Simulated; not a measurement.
**Band-structure calculation, with input and output: AlPt**

- system: AlPt (P2₁3, 8 atoms in the cell)
- method: DFT PBEsol, scalar-relativistic, plane waves, PAW, no spin polarisation

The structure derives from a Materials Project entry. Figures and captions count atoms from 1; the log counts them from 0 in places.

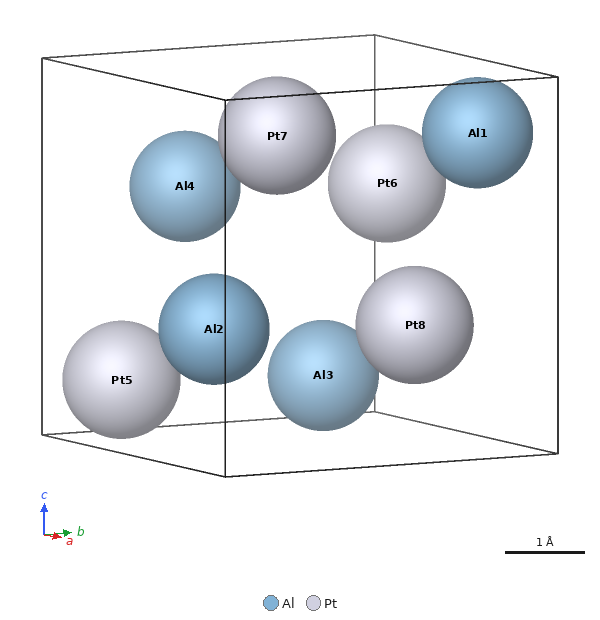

Figure 1. The structure (spheres-only view of the cell of the calculation, seen at an oblique angle; atoms are numbered from 1 in the order of the input).

### Input
```yaml
crystal:
  lattice:
    - [4.8685042652, 0.0, 0.0]
    - [0.0, 4.8685042652, 0.0]
    - [0.0, 0.0, 4.8685042652]
  atoms:
    - { symbol: Al, position: [0.8441717566, 0.8441717566, 0.8441717566] }
    - { symbol: Al, position: [0.6558282434, 0.1558282434, 0.3441717566] }
    - { symbol: Al, position: [0.3441717566, 0.6558282434, 0.1558282434] }
    - { symbol: Al, position: [0.1558282434, 0.3441717566, 0.6558282434] }
    - { symbol: Pt, position: [0.1539829244, 0.1539829244, 0.1539829244] }
    - { symbol: Pt, position: [0.3460170756, 0.8460170756, 0.6539829244] }
    - { symbol: Pt, position: [0.6539829244, 0.3460170756, 0.8460170756] }
    - { symbol: Pt, position: [0.8460170756, 0.6539829244, 0.3460170756] }
basis:
  ecutwfc: 420
kpoints:
  mp_grid: { grid: [8, 8, 8] }
  band_path:
    path:
      - [[0.0, 0.0, 0.0], [0.0, 0.5, 0.0], [0.5, 0.5, 0.0], [0.0, 0.0, 0.0], [0.5, 0.5, 0.5], [0.0, 0.5, 0.0]]
      - [[0.5, 0.5, 0.5], [0.5, 0.5, 0.0], [0.5, 0.0, 0.0]]
    npoints: 14
hamiltonian:
  xc: pbesol
scf:
  occupations: { method: gaussian, width: 0.1 }
  n_extra_bands: 20
output:
  forces: true
  stress: true
  eigenvalues: true
  populations: true
  dos: { projected: true, de: 0.02, nscf_kmesh: { grid: [12, 12, 12] } }
  bader: true
  write_density: true
  write_potential: true
  elf: true
  volumetric_format: npy
```

Run as:
```bash
dft run input.yaml --threads 2 --pin off --max-ram 5120MiB --backend cpu --events-out ev --progress --plain --runs-dir out
```

### Output
```
scf.n_extra_bands = 20 over 42 filled bands (N_el = 84.0): the run solves 62 bands
Engine: dft, x86_64-unknown-linux-gnu
Pseudopotentials: kind: paw
Pseudopotential: Al, paw, valence charge 3, recommended cutoff 420 eV (normal), Al.paw
Pseudopotential: Pt, paw, valence charge 18, recommended cutoff 420 eV (normal), Pt.paw
Functional definition: PBEsol
  exchange = pbesol_x
  correlation = pbesol_c
Crystal: 8 atoms, lattice volume = 115.395 Å³
Basis set: ecut = 420 eV, 2301 PW (Γ), exchange–correlation on 72×72×72 points (8 copies of the dense FFT grid, shifted against one another)
Bands: 62, of which v1, the nominal top of the filled ones, is band 42 counted from 1 (41 counted from 0)
Symmetry: 12 space group operations
Space group: P213 (ITA 198), of the structure as read, at distance tolerance 4.9e-5 Å
k-points: 45 of 512 (time reversal used)
Non-local potential: Al, projectors of the file, l = 0: 2, l = 1: 2, l = 2: 1
Non-local potential: Pt, projectors of the file, l = 0: 3, l = 1: 2, l = 2: 2, l = 3: 1
PAW form: soft (Blöchl's): semilocal exchange-correlation on the pseudo side does not see the compensation charge
PAW frozen core: Al, regenerated for the run's functional, and the local potential with it (the file was generated under x = pbe(κ = 0.804, μ = 0.2195149727645171), c = pbe(β = 0.06672455060314922))
PAW frozen core: Pt, regenerated for the run's functional, and the local potential with it (the file was generated under x = pbe(κ = 0.804, μ = 0.2195149727645171), c = pbe(β = 0.06672455060314922))
PAW one-centre angular grid: Al, 110 points (default); XC on 64 Gauss nodes
PAW one-centre angular grid: Pt, 590 points (default); XC on 64 Gauss nodes
Initial density: superposition of atomic densities (neutral atoms: chi_scale 0, normalization atom), corrected by the library's trained network
Initial wavefunctions: pseudopotential atomic-orbital guess
Functional: x = pbesol(κ = 0.804, μ = 0.12345679012345678), c = pbesol(β = 0.046)
SCF iter   1: F=—  HF=-51641.857035 eV  |F-HF|=—  |Δ(HF+E_count)|=         —  Δρ=4.17e-3  dr2=8.54e-3  ethr=1.77e-3  ⟨swp⟩=5.6  Hψ=11320  notcnv=0  defer=307
preconditioner: auto → Kerker (q_TF=auto, 2.588 Å⁻¹)  [metal: Δε(μ)=0.030 eV  Ē_g=11.105 eV  σ=0.100 eV  W_gap=0.17  n_scr=32 (ndim 8)  ℏωp=24.9 eV  f_vac=0.000  D(μ)=1.68/eV (n_scr^D=6)]
SCF iter   2: F=—  HF=-51641.857432 eV  |F-HF|=—  |Δ(HF+E_count)|=   3.97e-4  Δρ=2.42e-3  dr2=3.05e-3  ethr=1.02e-5  ⟨swp⟩=1.9  Hψ=3374  notcnv=0  defer=335
SCF iter   3: F=—  HF=-51641.857179 eV  |F-HF|=—  |Δ(HF+E_count)|=   2.53e-4  Δρ=3.81e-4  dr2=2.57e-4  ethr=3.63e-6  ⟨swp⟩=2.2  Hψ=3396  notcnv=0  defer=335
SCF iter   4: F=—  HF=-51641.857129 eV  |F-HF|=—  |Δ(HF+E_count)|=   5.02e-5  Δρ=2.22e-4  dr2=6.94e-5  ethr=3.06e-7  ⟨swp⟩=1.0  Hψ=2216  notcnv=0  defer=335
SCF iter   5: F=—  HF=-51641.856972 eV  |F-HF|=—  |Δ(HF+E_count)|=   1.56e-4  Δρ=3.76e-5  dr2=1.29e-6  ethr=8.26e-8  ⟨swp⟩=2.0  Hψ=3388  notcnv=0  defer=335
SCF iter   6: F=-51641.856972 eV  HF=-51641.856972 eV  |F-HF|=1.91e-8  |Δ(HF+E_count)|=   2.63e-7  Δρ=7.70e-6  dr2=4.85e-8  ethr=1.19e-10  ⟨swp⟩=12.6  Hψ=20734  notcnv=0
SCF 1 converged in 6 iterations: F = -51641.856972 eV  dr2 = 4.85e-8
  greatest PAW one-centre occupation: 1.000 electrons in one spin orbital (limit 2), on the Pt atom at site 6 (counted from 0), in its partial waves of l = 0
NSCF: frozen V_eff on 100 k-points
NSCF: frozen V_eff on 119 k-points
SCF converged after 6 iterations
Free energy (F): -51641.856972 eV
Harris-Foulkes:  -51641.856972 eV  (|F-HF|=1.91e-8)
Internal energy: -51641.848531 eV  (E = F + TS)
E sigma→0 (E₀):  -51641.852751 eV
Entropy (-TS):   -0.008441 eV (-1.055 meV/atom)
Fermi energy:    16.769069 eV
--- Per-component energies (eV) ---
  E_band       = -871.734841
  E_kinetic    = 2661.251712
  E_local      = -8661.224364  (includes V_loc(G=0)·N_el)
  E_nonlocal   = 846.953804
  E_hartree    = 3400.062514
  E_xc         = -1208.334126
  E_vxc        = -1338.650743  (∫ρ·V_xc dr)
  E_paw        = -39084.753679  (= ΣΔE_a)
  E_vpaw       = -1180.200155  (= ΣTr[D̂ρ^β])
  E_aug_tail   = 0.000715  (compensation charges beyond the density's cutoff)
  E_ewald      = -9597.029588
  E_core_change = 1.224481  (= ΣΔE_core)
  E_smearing   = -0.008441  (= −TS)
  E_closure    = 0.000000  (closes the sum)
  Σ components = -51641.856972   (vs F -51641.856972, Δ=0.00e0)
--- Forces (eV/Å), atoms counted from 1 ---
  atom   1  Al     0.00020000     0.00020000     0.00020000
  atom   2  Al    -0.00020000    -0.00020000     0.00020000
  atom   3  Al     0.00020000    -0.00020000    -0.00020000
  atom   4  Al    -0.00020000     0.00020000    -0.00020000
  atom   5  Pt     0.00073964     0.00073964     0.00073964
  atom   6  Pt    -0.00073964    -0.00073964     0.00073964
  atom   7  Pt     0.00073964    -0.00073964    -0.00073964
  atom   8  Pt    -0.00073964     0.00073964    -0.00073964
  max |Σ_I F_I| component: 1.81e-16 eV/Å
--- Stress (GPa, compression-positive) ---
       -0.001938      -0.000000       0.000000
       -0.000000      -0.001938       0.000000
        0.000000       0.000000      -0.001938
  P = ⅓ Tr σ = -0.0019 GPa (-0.019 kbar)
--- Band table (eV; the first three rows and the last of 45) ---
  k-point 0: bands = ["-81.9307", "-81.9242", "-81.9242", "-81.9242", "-36.2026", "-36.2026", "-36.2026", "-36.1499", "-36.1499", "-36.1499", "-36.1427", "-36.0984", "-36.0984", "-36.0732", "-36.0732", "-36.0732", "5.5086", "9.8369", "9.8369", "9.8369", "11.2851", "11.2851", "11.2851", "11.7726", "11.7726", "11.7726", "12.1481", "12.6449", "12.6449", "12.6549", "12.6549", "12.6549", "13.6361", "13.6361", "13.6361", "14.7124", "14.7124", "15.0314", "15.0314", "15.0314", "16.5757", "16.5757", "16.5757", "21.0082", "21.0082", "21.0082", "21.1828", "21.1828", "21.3379", "21.9367", "21.9367", "21.9367", "22.3722", "22.3722", "22.3722", "25.0225", "25.0225", "25.0225", "26.1206", "27.4453", "28.1195", "28.1195"]
  k-point 1: bands = ["-81.9305", "-81.9249", "-81.9241", "-81.9237", "-36.2077", "-36.2034", "-36.1955", "-36.1588", "-36.1524", "-36.1441", "-36.1386", "-36.0976", "-36.0961", "-36.0750", "-36.0748", "-36.0726", "5.6243", "9.5322", "9.8628", "9.9594", "11.1380", "11.2290", "11.3938", "11.6082", "11.7312", "12.0982", "12.2565", "12.2972", "12.3808", "12.5848", "12.8167", "12.9981", "13.5193", "13.6615", "13.8724", "14.6358", "14.6514", "14.6785", "14.9929", "15.4859", "16.1700", "16.4781", "17.3749", "20.1542", "20.4472", "20.5414", "20.5958", "21.0595", "21.3777", "21.8849", "22.1269", "22.6083", "22.8529", "23.0553", "23.3260", "24.6938", "24.9066", "25.2410", "26.2831", "27.3308", "28.3753", "28.3967"]
  k-point 2: bands = ["-81.9300", "-81.9259", "-81.9239", "-81.9234", "-36.2106", "-36.2055", "-36.1871", "-36.1643", "-36.1583", "-36.1482", "-36.1261", "-36.0959", "-36.0909", "-36.0790", "-36.0776", "-36.0733", "5.9666", "8.9196", "9.9188", "10.0241", "10.9046", "11.1350", "11.5571", "11.6889", "11.7239", "12.0322", "12.0678", "12.3226", "12.3394", "12.7712", "12.8964", "13.2878", "13.4800", "13.7159", "14.1599", "14.3070", "14.5131", "14.5237", "15.1279", "15.3372", "16.2135", "16.3374", "18.2207", "19.3709", "19.5038", "19.9677", "20.0540", "21.1204", "21.6373", "21.8418", "22.2719", "23.5031", "23.5881", "23.5944", "24.1377", "24.4981", "24.6524", "26.1664", "26.4563", "27.3684", "27.9970", "28.9328"]
  k-point 44: bands = ["-81.9258", "-81.9258", "-81.9258", "-81.9258", "-36.1983", "-36.1983", "-36.1983", "-36.1983", "-36.1317", "-36.1317", "-36.1317", "-36.1317", "-36.0747", "-36.0747", "-36.0747", "-36.0747", "9.3728", "9.3728", "9.3728", "9.3728", "10.6933", "10.6933", "10.6933", "10.6933", "11.9015", "11.9015", "11.9015", "11.9015", "12.3862", "12.3862", "12.3862", "12.3862", "14.0570", "14.0570", "14.0570", "14.0570", "14.2755", "14.2755", "14.2755", "14.2755", "15.9772", "15.9772", "15.9772", "15.9772", "23.2909", "23.2909", "23.2909", "23.2909", "23.9337", "23.9337", "23.9337", "23.9337", "25.1504", "25.1504", "25.1504", "25.1504", "26.6416", "26.6416", "26.6416", "26.6416", "27.5139", "27.5139"]
--- Löwdin populations: 8 sites ---
  site symbol       q [e]
     0     Al      3.1746
     1     Al      3.1746
     2     Al      3.1746
     3     Al      3.1746
     4     Pt     17.6779
     5     Pt     17.6779
     6     Pt     17.6779
     7     Pt     17.6779
  spilling = 0.007027 (of n_electrons = 84.000000)
--- Bader charges: 8 sites ---
  site symbol  charge [e]  shift [e]
     0     Al      2.0669     0.0004
     1     Al      2.0669     0.0004
     2     Al      2.0669     0.0004
     3     Al      2.0669     0.0004
     4     Pt     -2.0669     0.0004
     5     Pt     -2.0669     0.0004
     6     Pt     -2.0669     0.0004
     7     Pt     -2.0669     0.0004
  estimated error of the sums over rays = 5.7e-4 e
```

### File populations.tsv
```
# site	symbol	l	j	q
# orbitals = lowdin
# n_electrons = 84.000000
# spilling = 0.007027
0	Al	0_3S	-	0.890905
0	Al	1_3P	-	2.283680
1	Al	0_3S	-	0.890905
1	Al	1_3P	-	2.283680
2	Al	0_3S	-	0.890905
2	Al	1_3P	-	2.283680
3	Al	0_3S	-	0.890905
3	Al	1_3P	-	2.283680
4	Pt	0_5S	-	1.941861
4	Pt	0_6S	-	0.682466
4	Pt	1_5P	-	5.984872
4	Pt	2_5D	-	9.068652
5	Pt	0_5S	-	1.941861
5	Pt	0_6S	-	0.682466
5	Pt	1_5P	-	5.984872
5	Pt	2_5D	-	9.068652
6	Pt	0_5S	-	1.941861
6	Pt	0_6S	-	0.682466
6	Pt	1_5P	-	5.984872
6	Pt	2_5D	-	9.068652
7	Pt	0_5S	-	1.941861
7	Pt	0_6S	-	0.682466
7	Pt	1_5P	-	5.984872
7	Pt	2_5D	-	9.068652
```

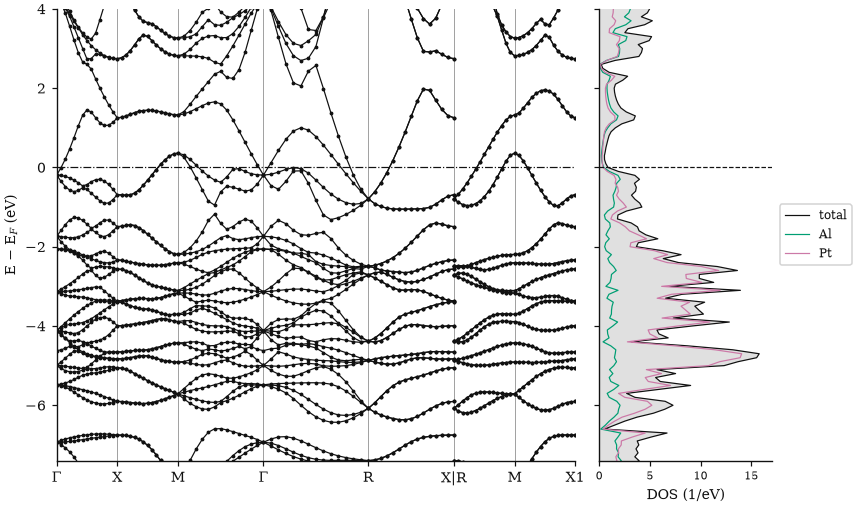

Figure 2. Band structure along Γ–X–M–Γ–R–X|R–M–X1 and density of states (projected on Löwdin-orthogonalised atomic shells), with energies from the Fermi level. Bands cross the Fermi level: a metal at this level of theory.

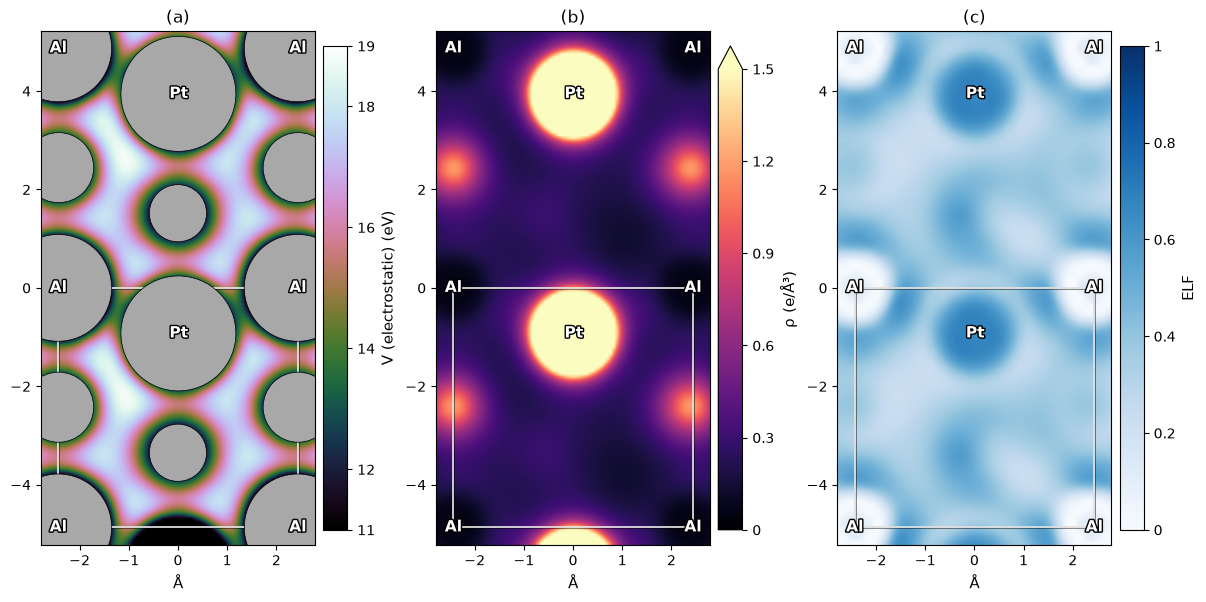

Figure 3. (a) electrostatic potential (local pseudopotential plus Hartree) felt by an electron; (b) valence charge density (pseudo); (c) electron localisation function on the (010) plane of the conventional cell. Grey discs, where drawn, cover atomic cores. Atoms in the plane: Al and Pt. Al–Pt (2.60 Å): the density is about 0.4 e/Å³ at the midpoint; the ELF is about 0.45 at the midpoint (no localised pair between them). Away from the nuclei the density in this plane falls to 0.13 e/Å³ at its lowest. The strong features right at Pt lie inside the PAW spheres (semicore, d or f shells) and say nothing about bonding. Outside the cores the potential energy rises away from the atoms and is highest about 1.6 Å from the nearest atoms; outside the discs it spans about 7 eV, and its zero is arbitrary. In a PAW calculation such maps are meaningful between the atoms, not at the nuclei.

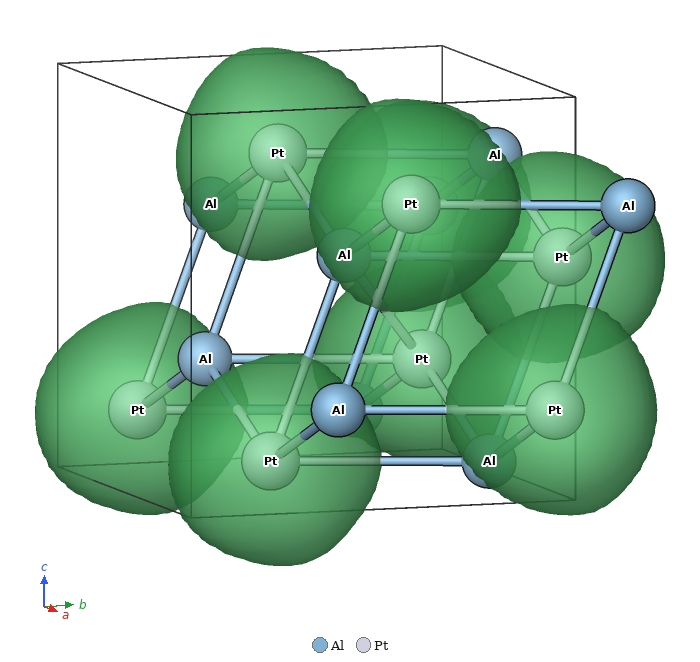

Figure 4. Isosurface of the valence charge density (pseudo) at 0.4 e/Å³ (green), seen slightly off an axis. Sticks mark near contacts. The outline is the cell set on symmetry axes. At this value the density breaks into separate islands; it holds about 75 % of the electrons treated as valence (semicore included). It is pinched off along the Al–Pt (2.60 Å) contacts. On the grid the lowest density along these lines, outside the cores, is 0.27 e/Å³ (Al–Pt, 2.60 Å).

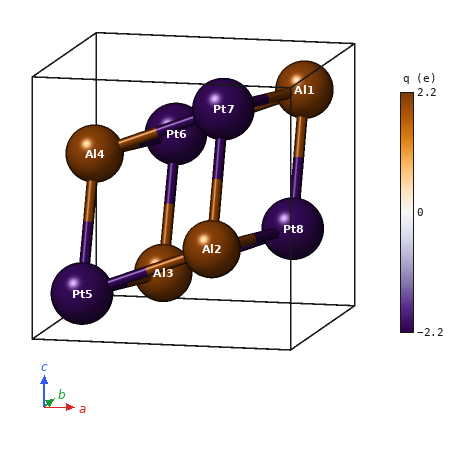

Figure 5. Bader charges, as the colour of each atom (ball-and-stick view of the cell of the calculation, seen slightly off an axis; atoms are numbered from 1 in the order of the input). By element: Al +2.07 and Pt −2.07 e.

### Summary

```tsv
quantity	value
outcome	converged
space group (tolerance 0.01 Å)	P2₁3 (198)
electrons treated	84
free energy	−51641.8570 eV
Fermi energy	16.769 eV
gap on the k-point mesh	none (metallic)
pressure	0.00 GPa
largest force (length of the vector)	0.001 eV/Å
hardware	2 threads of AMD EPYC (Zen 3), 32 GiB of memory available, shared host
wall time	2.3 min (CPU time 4.6 min)
peak memory	0.77 GiB
```

### Notes

Spin–orbit coupling is left out, which matters for Pt.
